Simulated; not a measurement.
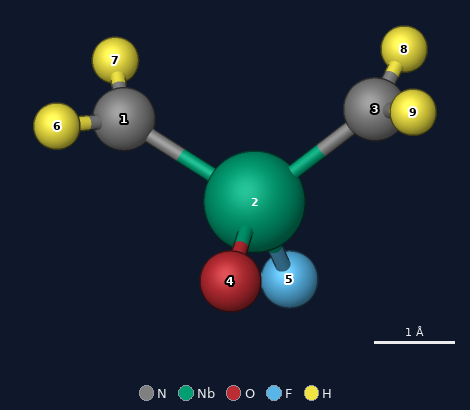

Figure 1. The input geometry (ball-and-stick view, seen at a tilt; atoms are numbered from 1 in the order of the input). Sticks mark near contacts. Bond lengths as drawn: F–Nb 1.89 Å, H–N 1.01 Å, Nb–O 1.69 Å and N–Nb 1.97 Å.

Molecular dynamics, with input and output: NbN2H4OF (part 1 of 3)

- system: NbN2H4OF, SMILES [NH2][Nb]([NH2])(=[O])[F]
- method: RKS r2SCAN-d3bjatm/def2-SVP

The geometry comes from this level: PBE0-D4/def2-TZVP. Figures and captions count atoms from 1; the log counts them from 0 in places.

## The input
```yaml
crystal:
  periodic: [false, false, false]
  atoms:
    - {symbol: N, position_ang: [-1.349389, -0.970964, -0.260860]}
    - {symbol: Nb, position_ang: [0.397893, -0.105299, -0.537572]}
    - {symbol: N, position_ang: [0.860911, 1.094332, 0.954217]}
    - {symbol: O, position_ang: [1.559520, -1.335351, -0.559949]}
    - {symbol: F, position_ang: [0.357521, 0.884917, -2.147190]}
    - {symbol: H, position_ang: [-1.479281, -1.967538, -0.165586]}
    - {symbol: H, position_ang: [-2.229911, -0.493442, -0.128600]}
    - {symbol: H, position_ang: [0.312851, 1.882561, 1.269133]}
    - {symbol: H, position_ang: [1.658384, 0.964383, 1.559407]}
basis:
  gaussian: {orbitals: def2-SVP}
hamiltonian: {xc: {name: r2SCAN}, dispersion: d3bjatm}
md: {timestep: 0.5 fs, n_steps: 50, ensemble: nve, temperature: 1000, initial_velocities: maxwell_boltzmann, seed: 526}
```

Run on 4 threads of Arm Neoverse V2, 23 GiB of memory available, shared host.

Run as:
```bash
dft run in.yaml --threads 4 --pin off --events-out ev --progress --plain --max-ram 10444MiB
```

## What the program printed
```
Functional definition: r2SCAN
  name "r2SCAN"
  cite "Furness, Kaplan, Ning, Perdew & Sun, J. Phys. Chem. Lett. 11, 8208 (2020) doi:10.1021/acs.jpclett.0c02405"
  cite "Furness, Kaplan, Ning, Perdew & Sun, J. Phys. Chem. Lett. 11, 9248 (2020) doi:10.1021/acs.jpclett.0c03077"
  parent r2scan
  parameter k0 = 0.174
  parameter k1 = 0.065
  parameter a1 = 4.9479
  exchange = r2scan_x(k0 = k0, k1 = k1, a1 = a1)
  correlation = r2scan_c
1144 factors; their error is unknown
mean field evaluation 1: about -9335.8500 eV, gradient 1.0e2 eV
mean field evaluation 2: about -9123.1668 eV, gradient 3.0e2 eV
mean field evaluation 4: about -9353.6997 eV, gradient 3.9e1 eV
mean field evaluation 8: about -9356.5042 eV, gradient 1.1e0 eV
mean field evaluation 16: about -9356.4653 eV, gradient 1.9e-3 eV
mean field -9356.46529242 eV, -343.8437574566 hartree, gradient 9.0e-6 eV, S^2 0.000000; 0 other end points of the search recorded, 0 dependent functions left out
the calculation of the forces begins
reference -9356.46532093 eV, -343.8437585042 hartree; 24, 24 occupied and 83, 83 virtual orbitals, 1144 factors
md step     0: t =     0.00 fs  T =  1000.0 K  F+E_penalty+E_count = -9356.51478550 eV  E_kin = 0.904820 eV  conserved = -9355.60996551 eV  (32 SCF iters)
these checks for a lower state are left out or cut short: starts, cluster_reference, orbital_swaps, neighbouring_geometries, increment
1144 factors; their error is unknown
mean field -9356.39829672 eV, -343.8412954098 hartree, gradient 2.4e-5 eV, S^2 0.000000; 0 other end points of the search recorded, 0 dependent functions left out
the calculation of the forces begins
reference -9356.39832531 eV, -343.8412964604 hartree; 24, 24 occupied and 83, 83 virtual orbitals, 1144 factors
md step     1: t =     0.50 fs  T =   927.5 K  F+E_penalty+E_count = -9356.44783682 eV  E_kin = 0.839199 eV  conserved = -9355.60863753 eV  (34 SCF iters)
[... from here on the SCF iterations and repeated set-up lines of each step are left out, up to the last step ...]
md step     2: t =     1.00 fs  T =   781.0 K  F+E_penalty+E_count = -9356.31068381 eV  E_kin = 0.706636 eV  conserved = -9355.60404785 eV  (34 SCF iters)
md step     3: t =     1.50 fs  T =   637.0 K  F+E_penalty+E_count = -9356.17525160 eV  E_kin = 0.576401 eV  conserved = -9355.59885030 eV  (34 SCF iters)
md step     4: t =     2.00 fs  T =   577.1 K  F+E_penalty+E_count = -9356.11949629 eV  E_kin = 0.522184 eV  conserved = -9355.59731265 eV  (34 SCF iters)
md step     5: t =     2.50 fs  T =   625.4 K  F+E_penalty+E_count = -9356.16653142 eV  E_kin = 0.565912 eV  conserved = -9355.60061970 eV  (33 SCF iters)
md step     6: t =     3.00 fs  T =   732.2 K  F+E_penalty+E_count = -9356.26793540 eV  E_kin = 0.662509 eV  conserved = -9355.60542683 eV  (33 SCF iters)
md step     7: t =     3.50 fs  T =   820.0 K  F+E_penalty+E_count = -9356.35007776 eV  E_kin = 0.741908 eV  conserved = -9355.60816966 eV  (33 SCF iters)
md step     8: t =     4.00 fs  T =   838.3 K  F+E_penalty+E_count = -9356.36670394 eV  E_kin = 0.758553 eV  conserved = -9355.60815075 eV  (34 SCF iters)
md step     9: t =     4.50 fs  T =   780.6 K  F+E_penalty+E_count = -9356.31287013 eV  E_kin = 0.706344 eV  conserved = -9355.60652656 eV  (34 SCF iters)
md step    10: t =     5.00 fs  T =   669.6 K  F+E_penalty+E_count = -9356.21033281 eV  E_kin = 0.605874 eV  conserved = -9355.60445891 eV  (34 SCF iters)
md step    11: t =     5.50 fs  T =   539.1 K  F+E_penalty+E_count = -9356.09024982 eV  E_kin = 0.487773 eV  conserved = -9355.60247721 eV  (34 SCF iters)
md step    12: t =     6.00 fs  T =   423.6 K  F+E_penalty+E_count = -9355.98398720 eV  E_kin = 0.383242 eV  conserved = -9355.60074566 eV  (34 SCF iters)
md step    13: t =     6.50 fs  T =   353.3 K  F+E_penalty+E_count = -9355.91918492 eV  E_kin = 0.319657 eV  conserved = -9355.59952807 eV  (34 SCF iters)
md step    14: t =     7.00 fs  T =   348.7 K  F+E_penalty+E_count = -9355.91480992 eV  E_kin = 0.315474 eV  conserved = -9355.59933636 eV  (34 SCF iters)
md step    15: t =     7.50 fs  T =   411.9 K  F+E_penalty+E_count = -9355.97330222 eV  E_kin = 0.372710 eV  conserved = -9355.60059199 eV  (34 SCF iters)
md step    16: t =     8.00 fs  T =   521.1 K  F+E_penalty+E_count = -9356.07467694 eV  E_kin = 0.471507 eV  conserved = -9355.60317020 eV  (35 SCF iters)
md step    17: t =     8.50 fs  T =   632.9 K  F+E_penalty+E_count = -9356.17898547 eV  E_kin = 0.572649 eV  conserved = -9355.60633655 eV  (34 SCF iters)
md step    18: t =     9.00 fs  T =   695.5 K  F+E_penalty+E_count = -9356.23824096 eV  E_kin = 0.629277 eV  conserved = -9355.60896433 eV  (33 SCF iters)
md step    19: t =     9.50 fs  T =   668.6 K  F+E_penalty+E_count = -9356.21467817 eV  E_kin = 0.604992 eV  conserved = -9355.60968582 eV  (35 SCF iters)
md step    20: t =    10.00 fs  T =   546.8 K  F+E_penalty+E_count = -9356.10207772 eV  E_kin = 0.494771 eV  conserved = -9355.60730641 eV  (35 SCF iters)
md step    21: t =    10.50 fs  T =   375.6 K  F+E_penalty+E_count = -9355.94202135 eV  E_kin = 0.339823 eV  conserved = -9355.60219884 eV  (34 SCF iters)
md step    22: t =    11.00 fs  T =   240.0 K  F+E_penalty+E_count = -9355.81474392 eV  E_kin = 0.217196 eV  conserved = -9355.59754838 eV  (34 SCF iters)
md step    23: t =    11.50 fs  T =   213.4 K  F+E_penalty+E_count = -9355.79038106 eV  E_kin = 0.193089 eV  conserved = -9355.59729237 eV  (36 SCF iters)
md step    24: t =    12.00 fs  T =   300.0 K  F+E_penalty+E_count = -9355.87296341 eV  E_kin = 0.271423 eV  conserved = -9355.60154015 eV  (36 SCF iters)
md step    25: t =    12.50 fs  T =   433.7 K  F+E_penalty+E_count = -9355.99880554 eV  E_kin = 0.392398 eV  conserved = -9355.60640743 eV  (35 SCF iters)
md step    26: t =    13.00 fs  T =   533.3 K  F+E_penalty+E_count = -9356.09126878 eV  E_kin = 0.482568 eV  conserved = -9355.60870111 eV  (35 SCF iters)
md step    27: t =    13.50 fs  T =   553.7 K  F+E_penalty+E_count = -9356.10925022 eV  E_kin = 0.501031 eV  conserved = -9355.60821880 eV  (35 SCF iters)
md step    28: t =    14.00 fs  T =   495.1 K  F+E_penalty+E_count = -9356.05422501 eV  E_kin = 0.447961 eV  conserved = -9355.60626359 eV  (34 SCF iters)
md step    29: t =    14.50 fs  T =   385.8 K  F+E_penalty+E_count = -9355.95303522 eV  E_kin = 0.349105 eV  conserved = -9355.60392984 eV  (35 SCF iters)
md step    30: t =    15.00 fs  T =   264.5 K  F+E_penalty+E_count = -9355.84104847 eV  E_kin = 0.239315 eV  conserved = -9355.60173354 eV  (35 SCF iters)
md step    31: t =    15.50 fs  T =   168.9 K  F+E_penalty+E_count = -9355.75282177 eV  E_kin = 0.152836 eV  conserved = -9355.59998568 eV  (36 SCF iters)
md step    32: t =    16.00 fs  T =   129.1 K  F+E_penalty+E_count = -9355.71595773 eV  E_kin = 0.116845 eV  conserved = -9355.59911241 eV  (36 SCF iters)
md step    33: t =    16.50 fs  T =   159.7 K  F+E_penalty+E_count = -9355.74400080 eV  E_kin = 0.144468 eV  conserved = -9355.59953245 eV  (36 SCF iters)
md step    34: t =    17.00 fs  T =   253.0 K  F+E_penalty+E_count = -9355.83018408 eV  E_kin = 0.228902 eV  conserved = -9355.60128242 eV  (36 SCF iters)
md step    35: t =    17.50 fs  T =   379.4 K  F+E_penalty+E_count = -9355.94721866 eV  E_kin = 0.343330 eV  conserved = -9355.60388825 eV  (36 SCF iters)
md step    36: t =    18.00 fs  T =   495.5 K  F+E_penalty+E_count = -9356.05496310 eV  E_kin = 0.448382 eV  conserved = -9355.60658069 eV  (35 SCF iters)
md step    37: t =    18.50 fs  T =   557.6 K  F+E_penalty+E_count = -9356.11301407 eV  E_kin = 0.504539 eV  conserved = -9355.60847552 eV  (34 SCF iters)
md step    38: t =    19.00 fs  T =   537.8 K  F+E_penalty+E_count = -9356.09523749 eV  E_kin = 0.486618 eV  conserved = -9355.60861984 eV  (35 SCF iters)
md step    39: t =    19.50 fs  T =   440.1 K  F+E_penalty+E_count = -9356.00449476 eV  E_kin = 0.398173 eV  conserved = -9355.60632173 eV  (35 SCF iters)
md step    40: t =    20.00 fs  T =   308.9 K  F+E_penalty+E_count = -9355.88154770 eV  E_kin = 0.279484 eV  conserved = -9355.60206396 eV  (36 SCF iters)
md step    41: t =    20.50 fs  T =   217.3 K  F+E_penalty+E_count = -9355.79489645 eV  E_kin = 0.196651 eV  conserved = -9355.59824539 eV  (36 SCF iters)
md step    42: t =    21.00 fs  T =   226.7 K  F+E_penalty+E_count = -9355.80310244 eV  E_kin = 0.205125 eV  conserved = -9355.59797742 eV  (36 SCF iters)
md step    43: t =    21.50 fs  T =   340.4 K  F+E_penalty+E_count = -9355.90976940 eV  E_kin = 0.307989 eV  conserved = -9355.60177992 eV  (36 SCF iters)
md step    44: t =    22.00 fs  T =   497.8 K  F+E_penalty+E_count = -9356.05699183 eV  E_kin = 0.450442 eV  conserved = -9355.60655032 eV  (36 SCF iters)
md step    45: t =    22.50 fs  T =   619.7 K  F+E_penalty+E_count = -9356.16977173 eV  E_kin = 0.560705 eV  conserved = -9355.60906716 eV  (35 SCF iters)
md step    46: t =    23.00 fs  T =   658.2 K  F+E_penalty+E_count = -9356.20423680 eV  E_kin = 0.595520 eV  conserved = -9355.60871636 eV  (35 SCF iters)
md step    47: t =    23.50 fs  T =   611.9 K  F+E_penalty+E_count = -9356.16027038 eV  E_kin = 0.553682 eV  conserved = -9355.60658862 eV  (35 SCF iters)
md step    48: t =    24.00 fs  T =   512.5 K  F+E_penalty+E_count = -9356.06751655 eV  E_kin = 0.463681 eV  conserved = -9355.60383561 eV  (35 SCF iters)
md step    49: t =    24.50 fs  T =   404.9 K  F+E_penalty+E_count = -9355.96763470 eV  E_kin = 0.366387 eV  conserved = -9355.60124801 eV  (35 SCF iters)
these checks for a lower state are left out or cut short: starts, cluster_reference, orbital_swaps, neighbouring_geometries, increment
1144 factors; their error is unknown
mean field evaluation 416: about -9355.8517 eV, gradient 1.6e-3 eV
mean field -9355.85172636 eV, -343.8212093198 hartree, gradient 1.3e-5 eV, S^2 0.000000; 0 other end points of the search recorded, 0 dependent functions left out
the calculation of the forces begins
reference -9355.85175440 eV, -343.8212103500 hartree; 24, 24 occupied and 83, 83 virtual orbitals, 1144 factors
1144 factors; their error is unknown
mean field -9355.85172636 eV, -343.8212093198 hartree, gradient 2.1e-5 eV, S^2 0.000000; 1 other end points of the search recorded, 0 dependent functions left out
the calculation of the forces begins
reference -9355.85175440 eV, -343.8212103500 hartree; 24, 24 occupied and 83, 83 virtual orbitals, 1144 factors
md step    50: t =    25.00 fs  T =   332.9 K  F+E_penalty+E_count = -9355.90075144 eV  E_kin = 0.301256 eV  conserved = -9355.59949571 eV  (35 SCF iters)
```

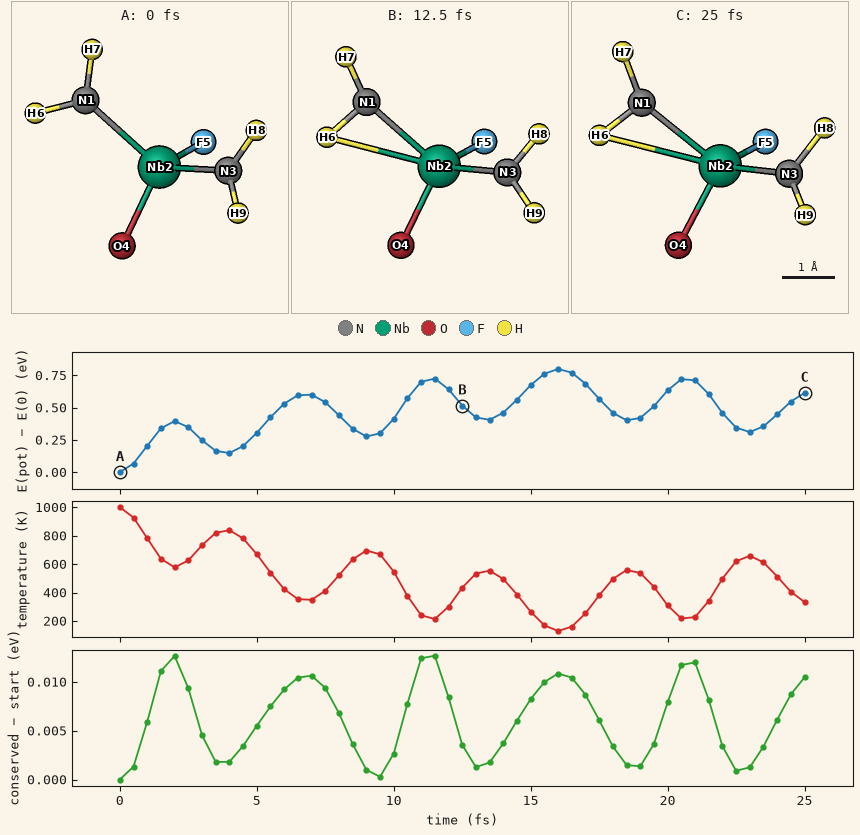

Figure 2. Frames of the molecular dynamics (ball-and-stick, seen at a tilt) above the curves, on which the letters mark them. The trajectory kept here has 51 frames over 25 fs. The temperature starts at 1000 K, ranges from 129 to 1000 K and averages 405 K over the second half. The potential energy ends 0.614 eV above its first value. The conserved quantity stays within 0.013 eV. After an unweighted best fit of the last frame on the first, the root-mean-square displacement is 0.23 Å, and H7 has moved furthest (0.43 Å).

```
Total energy: -9355.90077947 eV, -343.8230119883 hartree
Atom 0 at    -1.335411    -1.042904    -0.281624 Å, force    -2.111980    -0.463663     0.475373 eV/Å
Atom 1 at     0.385523    -0.084229    -0.539519 Å, force     0.699968    -1.495740     0.334418 eV/Å
Atom 2 at     0.933695     1.083520     0.955308 Å, force    -4.069068     2.738450    -1.779862 eV/Å
Atom 3 at     1.510352    -1.409743    -0.502949 Å, force    -0.872704     1.332584    -0.267949 eV/Å
Atom 4 at     0.374555     0.922375    -2.151094 Å, force     0.029264    -0.084434     0.120485 eV/Å
Atom 5 at    -1.054126    -2.039008    -0.292931 Å, force    -0.419734     0.318710     0.066062 eV/Å
Atom 6 at    -2.408569    -1.017791    -0.050308 Å, force     2.873193     0.240135    -0.586654 eV/Å
Atom 7 at     0.361973     2.052118     1.028217 Å, force     1.951435    -2.771339     0.128313 eV/Å
Atom 8 at     1.756629     1.073314     1.471056 Å, force     1.919626     0.185296     1.509816 eV/Å
Dipole moment:    -0.498885     0.315893     0.509619 e Å
```

## Trajectory as extended XYZ (Å, eV, eV/Å), 48 of the 51 frames kept, from step=0 to step=50
```
9
Properties=species:S:1:pos:R:3:forces:R:3 step=0 time_fs=0.0 energy=-9356.51478 temperature=1000.0
N    -1.3494   -0.9710   -0.2609    0.3003   0.1622  -0.0734
Nb    0.3979   -0.1053   -0.5376   -0.3654   0.4363  -0.0767
N     0.8609    1.0943    0.9542   -0.0782  -0.1912  -0.2813
O     1.5595   -1.3354   -0.5599    0.5156  -0.5576   0.0099
F     0.3575    0.8849   -2.1472   -0.0171   0.0959  -0.1319
H    -1.4793   -1.9675   -0.1656   -0.1081  -0.4099   0.0507
H    -2.2299   -0.4934   -0.1286   -0.3792   0.1478   0.0558
H     0.3129    1.8826    1.2691   -0.1857   0.3286   0.1621
H     1.6584    0.9644    1.5594    0.3179  -0.0120   0.2849
9
Properties=species:S:1:pos:R:3:forces:R:3 step=1 time_fs=0.5 energy=-9356.44784 temperature=927.5
N    -1.3477   -0.9676   -0.2613    1.2114  -0.4285  -0.2054
Nb    0.3973   -0.1057   -0.5377   -0.3615   0.6433  -0.0589
N     0.8606    1.0945    0.9556    1.4990  -1.6363  -0.3263
O     1.5565   -1.3342   -0.5583    0.6182  -0.6898   0.0002
F     0.3578    0.8856   -2.1472   -0.0131   0.0903  -0.1282
H    -1.4504   -1.9678   -0.1713   -0.1048  -0.4222   0.0495
H    -2.2206   -0.5242   -0.1319   -1.3760   0.6760   0.2047
H     0.3272    1.8626    1.2421   -1.0689   1.6629   0.7017
H     1.6798    0.9715    1.5659   -0.4043   0.1043  -0.2372
9
Properties=species:S:1:pos:R:3:forces:R:3 step=2 time_fs=1.0 energy=-9356.31068 temperature=781.0
N    -1.3458   -0.9643   -0.2618    2.0503  -0.9988  -0.3187
Nb    0.3968   -0.1061   -0.5378   -0.3568   0.8466  -0.0424
N     0.8606    1.0944    0.9569    2.9663  -3.0574  -0.4029
O     1.5536   -1.3332   -0.5567    0.7174  -0.8182  -0.0089
F     0.3580    0.8863   -2.1472   -0.0089   0.0851  -0.1244
H    -1.4217   -1.9692   -0.1768   -0.0974  -0.3554   0.0421
H    -2.2145   -0.5534   -0.1346   -2.3048   1.1033   0.3405
H     0.3390    1.8467    1.2168   -1.9454   3.0002   1.1749
H     1.7003    0.9789    1.5719   -1.0207   0.1947  -0.6602
9
Properties=species:S:1:pos:R:3:forces:R:3 step=3 time_fs=1.5 energy=-9356.17525 temperature=637.0
N    -1.3435   -0.9612   -0.2623    2.5890  -1.4339  -0.3826
Nb    0.3962   -0.1064   -0.5379   -0.3495   1.0442  -0.0284
N     0.8611    1.0938    0.9581    4.0292  -4.0784  -0.4055
O     1.5508   -1.3323   -0.5551    0.8126  -0.9417  -0.0177
F     0.3583    0.8871   -2.1472   -0.0046   0.0810  -0.1214
H    -1.3932   -1.9713   -0.1823   -0.0958  -0.2253   0.0316
H    -2.2140   -0.5800   -0.1366   -2.9302   1.3300   0.4297
H     0.3461    1.8379    1.1943   -2.5599   3.9668   1.4562
H     1.7183    0.9868    1.5763   -1.4909   0.2573  -0.9621
```

The run behind this (9 atoms in its input) took 1.7 min (wall time) on 4 threads of Arm Neoverse V2. The machine was shared with other jobs. The program was a development build.
